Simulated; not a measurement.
**Run report: Ta35TiN18, single-point calculation (part 1 of 2)**

System: Ta35TiN18 (defect cell, 54 atoms in the cell).
Method: DFT PBE, scalar-relativistic, plane waves, PAW, spin-polarised.

The structure derives from a Materials Project entry.

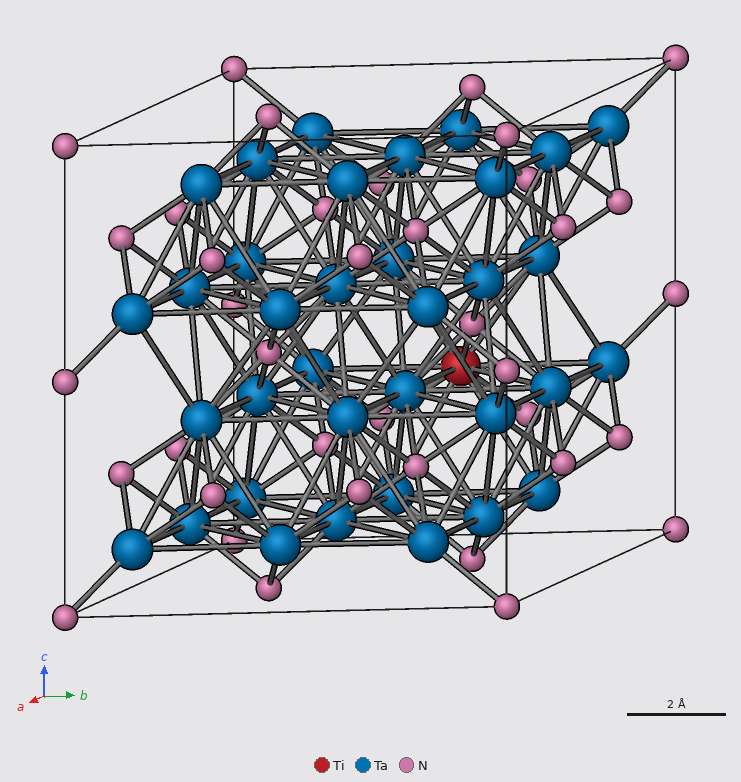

Fig. 1: The structure (ball-and-stick view of the cell of the calculation, seen slightly off an axis). An atom can appear more than once, as a periodic image. Near neighbours in the periodic cell (some may lie outside the picture): Ti has 3 N at 2.12 to 2.14 Å and 12 Ta at 2.99 to 3.07 Å; Ta has 3 N at 2.13 to 2.19 Å and 12 Ta at 3.00 to 3.09 Å; Ta has 3 N at 2.13 to 2.18 Å, 11 Ta at 2.99 to 3.09 Å and 1 Ti at 2.99 to 3.07 Å; N has 5 Ta at 2.13 to 2.19 Å and 1 Ti at 2.12 to 2.14 Å; N has 6 Ta at 2.13 to 2.18 Å.

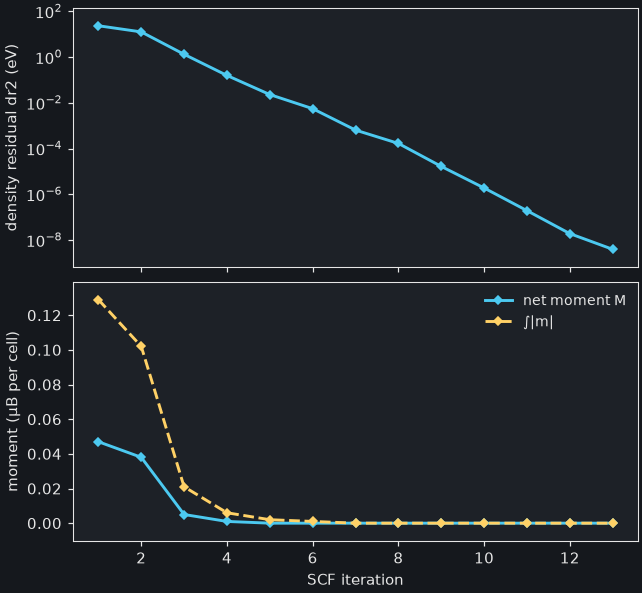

Fig. 2: Convergence of the self-consistent field: density residual dr2 and magnetic moment against the SCF iteration. The residual falls at every step. The net moment stays at 0.0 μB per cell, and ∫|m| falls to zero.

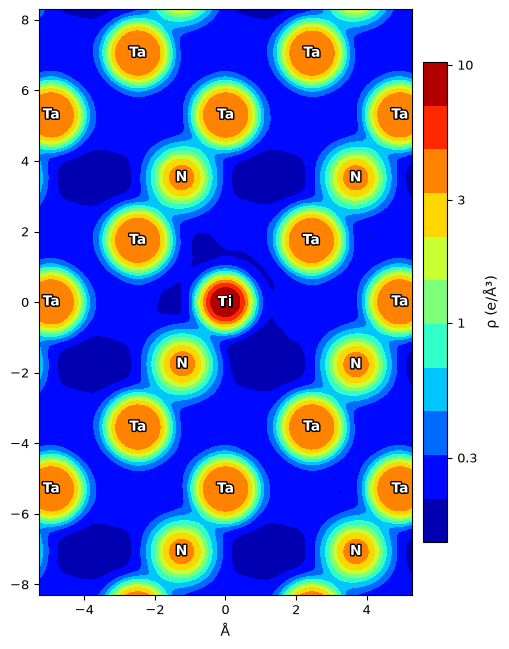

Fig. 3: Valence pseudo-density on the (110) plane of the calculation cell. The section cuts through Ti, Ta and N sites. Ti–N (2.14 Å): ρ is about 0.48 e/Å³ halfway. Ta–Ti (3.00 Å): the density is about 0.21 e/Å³ at the midpoint. Ta–Ta (3.01 Å): the density is about 0.25 e/Å³ at the midpoint. Ta–N (2.17 Å): the density is about 0.6 e/Å³ at the midpoint. Ta–Ta (3.01 Å): ρ is about 0.25 e/Å³ halfway. Away from the nuclei the density in this plane falls to 0.14 e/Å³ at its lowest. Core electrons are frozen (PAW), so the fields are smoothed inside the atomic spheres.

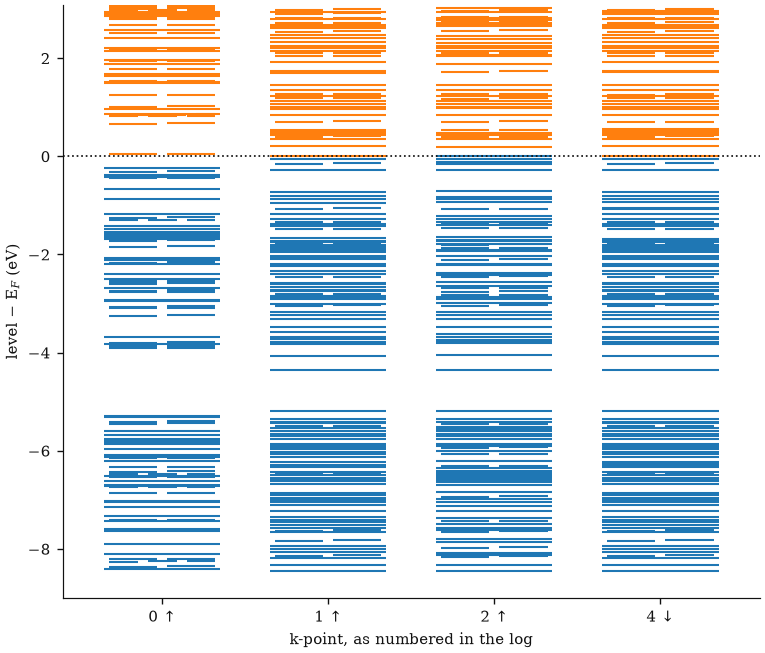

Fig. 4: Kohn–Sham levels near the Fermi level (dotted) at the few k-points that the log prints; levels within 0.02 eV of each other stand side by side. The system is metallic on the full mesh.

The input that produced these results follows, with the program's output.

The input
```yaml
crystal:
  lattice:
    - [7.944858, 4.586966, 0.0]
    - [-7.944858, 4.586966, 0.0]
    - [0.0, 0.0, 9.878365]
  atoms:
    - { symbol: Ti, position: [0.1122227535, 0.5570883588, 0.3752061893], spin: 0.2 }
    - { symbol: Ta, position: [0.1135918575, 0.5575401687, 0.8756813883] }
    - { symbol: Ta, position: [0.4463488854, 0.2240122882, 0.3761336295] }
    - { symbol: Ta, position: [0.4470924159, 0.2242848843, 0.875719211] }
    - { symbol: Ta, position: [0.7794198484, 0.890649886, 0.3756840535] }
    - { symbol: Ta, position: [0.779731525, 0.8906399325, 0.8759657264] }
    - { symbol: Ta, position: [0.1104347619, 0.2217161293, 0.3754042446] }
    - { symbol: Ta, position: [0.1100948353, 0.2210647693, 0.8758835594] }
    - { symbol: Ta, position: [0.4428172517, 0.8870630503, 0.3760759979] }
    - { symbol: Ta, position: [0.443137394, 0.8875720261, 0.8756374475] }
    - { symbol: Ta, position: [0.7781496283, 0.5553380492, 0.3763727546] }
    - { symbol: Ta, position: [0.7772146027, 0.5546570127, 0.8762880956] }
    - { symbol: Ta, position: [0.1102100865, 0.8906112826, 0.3752215652] }
    - { symbol: Ta, position: [0.1101669006, 0.8904600152, 0.8759127047] }
    - { symbol: Ta, position: [0.4428297122, 0.5575553528, 0.3759794836] }
    - { symbol: Ta, position: [0.4430867269, 0.556929559, 0.8756980114] }
    - { symbol: Ta, position: [0.7781722557, 0.2247516035, 0.3761442125] }
    - { symbol: Ta, position: [0.7772537635, 0.224199004, 0.8763251249] }
    - { symbol: Ta, position: [0.2216326014, 0.1115846117, 0.1232999308] }
    - { symbol: Ta, position: [0.2204016289, 0.1109201456, 0.6235735587] }
    - { symbol: Ta, position: [0.5538010917, 0.7777197206, 0.1231023595] }
    - { symbol: Ta, position: [0.5528735614, 0.7770813348, 0.6235292553] }
    - { symbol: Ta, position: [0.8885789584, 0.4452496814, 0.1256688159] }
    - { symbol: Ta, position: [0.886149492, 0.443727404, 0.6242514948] }
    - { symbol: Ta, position: [0.2223583051, 0.4469151809, 0.1238803133] }
    - { symbol: Ta, position: [0.2219774305, 0.4472329325, 0.6216772634] }
    - { symbol: Ta, position: [0.5574546667, 0.1142388395, 0.1238420524] }
    - { symbol: Ta, position: [0.5561172835, 0.1130604011, 0.6234173083] }
    - { symbol: Ta, position: [0.8904797567, 0.7809791494, 0.1241872272] }
    - { symbol: Ta, position: [0.8898891173, 0.7798053181, 0.6228736091] }
    - { symbol: Ta, position: [0.2225554496, 0.7772801682, 0.1238476144] }
    - { symbol: Ta, position: [0.2218824105, 0.7761326388, 0.6217907782] }
    - { symbol: Ta, position: [0.5572762324, 0.4449201042, 0.1237605194] }
    - { symbol: Ta, position: [0.5561223696, 0.4442208874, 0.6236175026] }
    - { symbol: Ta, position: [0.8904743027, 0.1112613332, 0.1240819047] }
    - { symbol: Ta, position: [0.890057428, 0.1114953814, 0.6230788447] }
    - { symbol: "N", position: [0.0019418885, 0.3363883702, 0.251664473], spin: 0.2 }
    - { symbol: "N", position: [0.000198286, 0.3340115197, 0.7497982421] }
    - { symbol: "N", position: [0.3339156894, 0.0010624334, 0.2497143639] }
    - { symbol: "N", position: [0.3329908634, 7.22764e-05, 0.7493110006] }
    - { symbol: "N", position: [0.6665206286, 0.6675222583, 0.2498249103] }
    - { symbol: "N", position: [0.6667615709, 0.667403943, 0.7496232656] }
    - { symbol: "N", position: [0.0017953072, 0.6672560624, 0.2516426487], spin: 0.2 }
    - { symbol: "N", position: [2.2742e-05, 0.6677128776, 0.7497616599] }
    - { symbol: "N", position: [0.3338124859, 0.3344282236, 0.2496848156] }
    - { symbol: "N", position: [0.3328211212, 0.334330097, 0.7492681525] }
    - { symbol: "N", position: [0.6665187689, 0.0006260162, 0.249806496] }
    - { symbol: "N", position: [0.666807488, 0.0009212071, 0.7496649188] }
    - { symbol: "N", position: [0.0003656971, 0.0009410854, 2.854e-06] }
    - { symbol: "N", position: [0.0002068974, 0.0009537393, 0.4997213411] }
    - { symbol: "N", position: [0.3332881641, 0.667439252, -0.000335819] }
    - { symbol: "N", position: [0.3308593789, 0.6662392176, 0.4978373016], spin: 0.2 }
    - { symbol: "N", position: [0.6675102102, 0.3346341575, 0.0003859174] }
    - { symbol: "N", position: [0.6663671363, 0.3339571277, 0.4999085144] }
magnetization:
  spin_polarized: true
basis:
  ecutwfc: 420
  fft_grid_basis: typed
kpoints:
  mp_grid: { grid: [3, 3, 1] }
hamiltonian:
  xc: pbe
  pseudopotentials: { kind: paw }
scf:
  occupations: { method: gaussian, width: 0.05 }
output:
  forces: true
  stress: false
  eigenvalues: true
  bader: true
  write_density: true
  volumetric_format: npy
  populations: true
```

Launch command:
```bash
dft run input.yaml --threads 8 --pin off --max-ram 16384MiB --backend cpu --events-out ev --progress --plain --runs-dir out
```

Output
```
Engine: dft, x86_64-unknown-linux-gnu
Pseudopotentials: kind: paw
Pseudopotential: Ti, paw, valence charge 12, recommended cutoff 420 eV (normal), Ti.paw
Pseudopotential: Ta, paw, valence charge 13, recommended cutoff 420 eV (normal), Ta.paw
Pseudopotential: N, paw, valence charge 5, recommended cutoff 420 eV (normal), N.paw
Functional definition: PBE
  parameter kappa = 0.804
  parameter beta = 0.06672455060314922
  exchange = pbe_x(kappa = kappa, mu = beta*pi^2/3)
  correlation = pbe_c(beta = beta)
Crystal: 54 atoms, lattice volume = 719.990 Å³
Basis set: ecut = 420 eV, 14121 PW (Γ), exchange–correlation on 128×128×144 points (8 copies of the dense FFT grid, shifted against one another)
Bands: 335, of which v1, the nominal top of the filled ones, is band 279 counted from 1 (278 counted from 0)
Symmetry: 1 space group operations
Space group: P1 (ITA 1), of the structure as read, at distance tolerance 9.0e-5 Å
Magnetic group: BNS 1.1 (UNI 1), of the structure as read, at distance tolerance 9.0e-5 Å
k-points: 5 of 9 (time reversal used)
Non-local potential: Ti, projectors of the file, l = 0: 3, l = 1: 2, l = 2: 3, l = 3: 1
Non-local potential: Ta, projectors of the file, l = 0: 3, l = 1: 2, l = 2: 2, l = 3: 1
Non-local potential: N, projectors of the file, l = 0: 2, l = 1: 2, l = 2: 1
PAW form: soft (Blöchl's): semilocal exchange-correlation on the pseudo side does not see the compensation charge
PAW one-centre angular grid: Ti, 590 points (default); XC on 64 Gauss nodes
PAW one-centre angular grid: Ta, 590 points (default); XC on 64 Gauss nodes
PAW one-centre angular grid: N, 110 points (default); XC on 64 Gauss nodes
Initial density: superposition of atomic densities (chi_scale 0.1, normalization cell, long waves kept (reshape's long-wave potential 0.05 eV rms))
Starting moments: Σ|m| = 0.8 μB on 4 of 54 sites
Initial wavefunctions: pseudopotential atomic-orbital guess
Functional: x = pbe(κ = 0.804, μ = 0.2195149727645171), c = pbe(β = 0.06672455060314922)
SCF iter   1: F=—  HF=-357085.586395 eV  |F-HF|=—  |Δ(HF+E_count)|=         —  Δρ=2.47e-2 (↑2.47e-2 ↓2.27e-2)  dr2=2.34e1  dr2_m=6.76e-2  M=0.047 μB ∫|m|=0.129 μB  β_m=0.30  ethr=3.10e-3  ⟨swp⟩=5.0  Hψ=12757  notcnv=0  defer=112
Mixer restart at iter 1: flushing history
preconditioner: auto → Kerker (q_TF=auto, 2.614 Å⁻¹)  [metal: Δε(μ)=0.026 eV  Ē_g=7.854 eV  σ=0.050 eV  W_gap=0.28  n_scr=212 (ndim 8)  ℏωp=22.7 eV  f_vac=0.000  D(μ)=33.49/eV (n_scr^D=302)]
spin=Collinear: Kerker preconditioning applied to the charge; magnetization (m = ρ↑ − ρ↓) channel mixes plain (no charge-response kernel on spin).
SCF iter   2: F=—  HF=-357085.869543 eV  |F-HF|=—  |Δ(HF+E_count)|=   2.83e-1  Δρ=1.79e-2 (↑1.79e-2 ↓1.72e-2)  dr2=1.26e1  dr2_m=3.59e-2  M=0.038 μB ∫|m|=0.102 μB  β_m=0.65  ethr=3.10e-3  ⟨swp⟩=2.0  Hψ=3961  notcnv=0  defer=365
SCF iter   3: F=—  HF=-357090.768605 eV  |F-HF|=—  |Δ(HF+E_count)|=    4.90e0  Δρ=4.40e-3 (↑4.32e-3 ↓4.40e-3)  dr2=1.32e0  dr2_m=4.46e-4  M=0.005 μB ∫|m|=0.021 μB  β_m=0.76  ethr=2.26e-3  ⟨swp⟩=2.8  Hψ=4208  notcnv=0  defer=442
SCF iter   4: F=—  HF=-357090.521400 eV  |F-HF|=—  |Δ(HF+E_count)|=   2.47e-1  Δρ=1.66e-3 (↑1.66e-3 ↓1.66e-3)  dr2=1.57e-1  dr2_m=1.21e-5  M=0.001 μB ∫|m|=0.006 μB  β_m=0.84  ethr=2.37e-4  ⟨swp⟩=3.2  Hψ=4749  notcnv=0  defer=462
SCF iter   5: F=—  HF=-357090.527510 eV  |F-HF|=—  |Δ(HF+E_count)|=   6.11e-3  Δρ=7.33e-4 (↑7.20e-4 ↓7.33e-4)  dr2=2.29e-2  dr2_m=2.94e-6  M=0.000 μB ∫|m|=0.002 μB  β_m=0.84  ethr=2.82e-5  ⟨swp⟩=2.0  Hψ=5888  notcnv=0  defer=462
SCF iter   6: F=—  HF=-357090.533895 eV  |F-HF|=—  |Δ(HF+E_count)|=   6.38e-3  Δρ=3.12e-4 (↑3.04e-4 ↓3.12e-4)  dr2=5.53e-3  dr2_m=4.84e-7  M=0.000 μB ∫|m|=0.001 μB  β_m=0.92  ethr=4.11e-6  ⟨swp⟩=2.0  Hψ=5788  notcnv=0  defer=462
SCF iter   7: F=—  HF=-357090.533704 eV  |F-HF|=—  |Δ(HF+E_count)|=   1.91e-4  Δρ=1.16e-4 (↑1.16e-4 ↓1.16e-4)  dr2=6.40e-4  dr2_m=3.33e-8  M=0.000 μB ∫|m|=0.000 μB  β_m=0.92  ethr=9.94e-7  ⟨swp⟩=2.0  Hψ=4728  notcnv=0  defer=462
SCF iter   8: F=—  HF=-357090.533923 eV  |F-HF|=—  |Δ(HF+E_count)|=   2.19e-4  Δρ=5.66e-5 (↑5.66e-5 ↓5.62e-5)  dr2=1.67e-4  dr2_m=1.19e-8  M=0.000 μB ∫|m|=0.000 μB  β_m=0.96  ethr=1.15e-7  ⟨swp⟩=2.0  Hψ=5792  notcnv=0  defer=462
SCF iter   9: F=—  HF=-357090.533929 eV  |F-HF|=—  |Δ(HF+E_count)|=   6.26e-6  Δρ=1.99e-5 (↑1.99e-5 ↓1.98e-5)  dr2=1.65e-5  dr2_m=7.98e-10  M=0.000 μB ∫|m|=0.000 μB  β_m=0.96  ethr=2.99e-8  ⟨swp⟩=2.0  Hψ=5798  notcnv=0  defer=462
SCF iter  10: F=—  HF=-357090.533939 eV  |F-HF|=—  |Δ(HF+E_count)|=   1.01e-5  Δρ=7.43e-6 (↑7.43e-6 ↓7.40e-6)  dr2=1.88e-6  dr2_m=2.92e-11  M=0.000 μB ∫|m|=0.000 μB  β_m=0.92  ethr=2.96e-9  ⟨swp⟩=2.0  Hψ=5788  notcnv=0  defer=462
SCF iter  11: F=—  HF=-357090.533939 eV  |F-HF|=—  |Δ(HF+E_count)|=   1.48e-7  Δρ=2.04e-6 (↑2.04e-6 ↓2.03e-6)  dr2=1.92e-7  dr2_m=8.16e-12  M=0.000 μB ∫|m|=0.000 μB  β_m=0.90  ethr=3.38e-10  ⟨swp⟩=2.0  Hψ=4698  notcnv=0  defer=462
SCF iter  12: F=—  HF=-357090.533939 eV  |F-HF|=—  |Δ(HF+E_count)|=   3.27e-8  Δρ=5.08e-7 (↑5.08e-7 ↓5.07e-7)  dr2=1.90e-8  dr2_m=1.23e-12  M=0.000 μB ∫|m|=0.000 μB  β_m=0.95  ethr=3.45e-11  ⟨swp⟩=2.0  Hψ=4668  notcnv=0  defer=462
SCF iter  13: F=-357090.533939 eV  HF=-357090.533939 eV  |F-HF|=3.43e-9  |Δ(HF+E_count)|=   1.75e-9  Δρ=2.48e-7 (↑2.47e-7 ↓2.48e-7)  dr2=3.91e-9  dr2_m=1.57e-13  M=0.000 μB ∫|m|=0.000 μB  ethr=3.42e-12  ⟨swp⟩=10.2  Hψ=13181  notcnv=0
SCF 1 converged in 13 iterations: F = -357090.533939 eV  dr2 = 3.91e-9
  greatest PAW one-centre occupation: 0.999 electrons in one spin orbital (limit 2), on the Ta atom at site 19 (counted from 0), in its partial waves of l = 0
WARN: the starting moments were not kept: the SCF closed with an absolute magnetisation of 3.2e-6 μB, where they sum to 0.8 μB in size (4 sites). That is at most 0.1 of that sum. Measured as dr2_m measures the in/out step, that magnetisation stands 9.3e-14 eV from none, at or under the dr2_threshold of 1.0e-7 eV: it is no larger than a step whose dr2_m would equal this threshold. The system may hold no moment; this SCF shows only that its start led to no more than that. To try another start: raise the starting moments (crystal.atoms[].spin, magnetization.per_species, magnetization.initial_magnetization, or on a non-collinear deck that types none of these the spinor_matrix: blocks that start its atoms; where the total moment is fixed, keep their sum and leave initial_magnetization as it is; typed ones take the place of any that the run laid by itself, positive ones on a crystal's lanthanoids without a Hubbard term where scf.initial_density.shell_occupations: [] is typed) or, if the notice of its spin-set hold's release reads "site moments contracting" or "site moments show no strong build", lengthen the hold (scf.mixing.spin_hold: { on: { confirm: 4 } }). Each may lead to a state that holds a moment. A second SCF, from the converged charge density, with the starting moments and any scf.initial_density.shell_occupations laid on it anew, would have followed, and was not run: the deck does not ask for one (magnetization.retry_lost_moments is false, the default). To let it run, set magnetization.retry_lost_moments: true and run the deck again, where that key's refused combinations let it; where memory then withholds it, that run's warning says so.
SCF converged after 13 iterations
Magnetization: 0.0000 μB (278.5000 up, 278.5000 down)
Absolute magnetization: 0.0000 μB (∫|ρ↑−ρ↓|, with the PAW one-centre terms)
Spin contamination: 0.0000 ħ² per cell (⟨S²⟩ above its minimum at these occupations)
Per-site moments (μB) at R_I (Å): [(1.4454919778287206e-7, 0.8735633341696152), (-5.023691815623734e-8, 0.8795659565070117), (6.62957032219412e-8, 0.8799440025247478), (-3.134270738816531e-8, 0.883102832502292), (6.688981966284985e-8, 0.8826216817673956), (-4.2372255862038734e-8, 0.8822105573072836), (-1.0303781268245804e-8, 0.8832090165268014), (2.882820483293085e-8, 0.8810329201757622), (-1.3391270988828091e-8, 0.877462627062281), (2.7414653045715195e-8, 0.8808403393363655), (-1.1522124789167235e-8, 0.8830609682996932), (2.6631684116265468e-8, 0.8807119960561305), (-1.28548822247397e-8, 0.8825183004980941), (2.3878738743752676e-8, 0.8813904320446391), (-9.20632755279663e-9, 0.8772292464657437), (2.0926137997248353e-8, 0.8811705594738927), (-1.1035823605874715e-8, 0.8826000552834962), (2.3703613980226477e-8, 0.8810438380824128), (3.59445118752591e-8, 0.8821900600856161), (-3.0512083425159035e-8, 0.8805986657036545), (4.6517232086501294e-8, 0.880488412397783), (-3.344686706277253e-8, 0.8897856744372831), (7.730182715066185e-8, 0.8862925068276214), (-4.028319288096085e-8, 0.880640536906237), (-1.2634996020355387e-8, 0.8823366900040575), (4.3523379439239116e-8, 0.8773840413418714), (-1.4846560014501005e-8, 0.8802140615409049), (3.1839740002247525e-8, 0.8816856053331307), (-2.0527353942958667e-8, 0.8807504354444811), (4.316778677830556e-8, 0.8815354065709754), (-6.526653712703426e-9, 0.8823912990273646), (4.337502265754742e-8, 0.8772845350860953), (-1.3593455813735502e-8, 0.8803592608676682), (3.3747478480544844e-8, 0.8811074228828832), (-1.8631572183437148e-8, 0.8811743305052931), (4.192729405620238e-8, 0.8807804142542013), (3.869988216881875e-8, 0.8812326298436273), (-2.0295044545884666e-9, 0.892948713617212), (-7.216226784977743e-9, 0.8936067312123113), (-4.648449632907741e-9, 0.892980535490995), (-5.999028697629187e-9, 0.8922686653864361), (-2.8890845151582993e-9, 0.8936619633642412), (3.736551456127363e-8, 0.8810015591979409), (-5.175011701099447e-9, 0.8928386318141504), (-5.968020031984367e-9, 0.8935158632552702), (-6.677366707824738e-9, 0.8930943121956461), (-4.338099299856202e-9, 0.8922422288216291), (-2.498011706869328e-9, 0.8932776983844983), (-6.179110058333867e-10, 0.8807504354444811), (-7.189548203944358e-9, 0.8805986657036545), (1.7578850842324041e-10, 0.8795659565070117), (5.1875060470989685e-8, 0.8735633341696152), (-3.855586320192505e-9, 0.8802140615409049), (-4.265665663218864e-9, 0.8799440025247478)]
Free energy (F): -357090.533939 eV
Harris-Foulkes:  -357090.533939 eV  (|F-HF|=3.43e-9)
Internal energy: -357090.506008 eV  (E = F + TS)
E sigma→0 (E₀):  -357090.519973 eV
Entropy (-TS):   -0.027931 eV (-0.517 meV/atom)
Fermi energy:    19.606322 eV
```

Cost: the run behind this (54 atoms in its input) needed 2.1 min on 8 threads of AMD EPYC 9R45 (Zen 5), with a peak memory of 8.5 GiB. The host was shared with other jobs. The program was a development build.
